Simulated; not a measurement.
# Electron bands of CaAlSiH

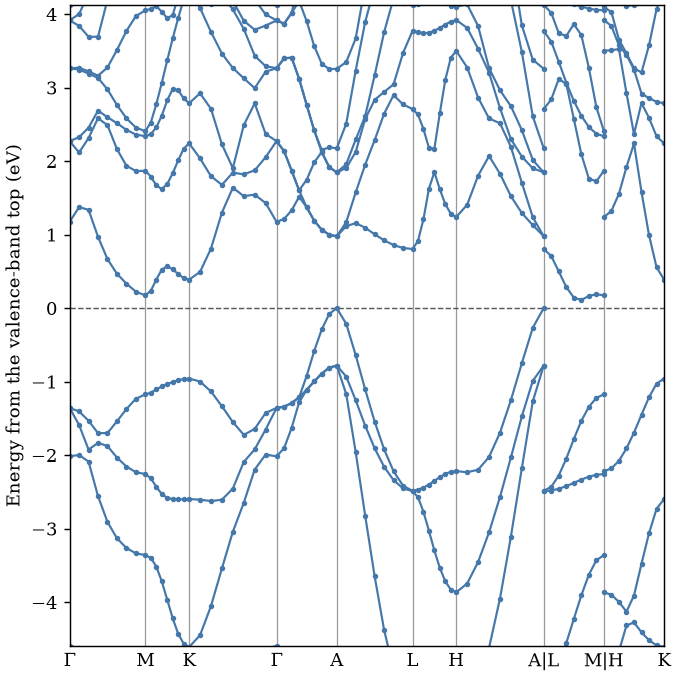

CaAlSiH, trigonal, space group P3m1 (No. 156), with a = 4.090 Å and c = 4.458 Å. The plot shows bands taken from an LDA calculation by the program (a plane-wave cutoff of 420 eV and 12 × 12 × 8 k-points). Dots are the computed points. Zero is the top of the valence band.

On the lines shown, the highest filled state is at A, the lowest empty one between M and L (about 37 % of the way from M). That makes an indirect gap of 0.11 eV. Vertical transitions start at 0.98 eV, at A. LDA as a rule gives too small a gap, so the measured one is probably larger. The run says nothing on whether this crystal structure is the stable one.

Wall times of the underlying runs (LDA, CaAlSiH, 4 atoms, k-mesh 12×12×8, cutoff 420 eV), all on 2 threads of Arm Neoverse V2, shared host:

| run | dense mesh | wall time |
| --- | --- | --- |
| cell relaxation | – | 24 s |
| SCF, dense-mesh levels and bands, from a saved state | 18×18×12 | 21 s |
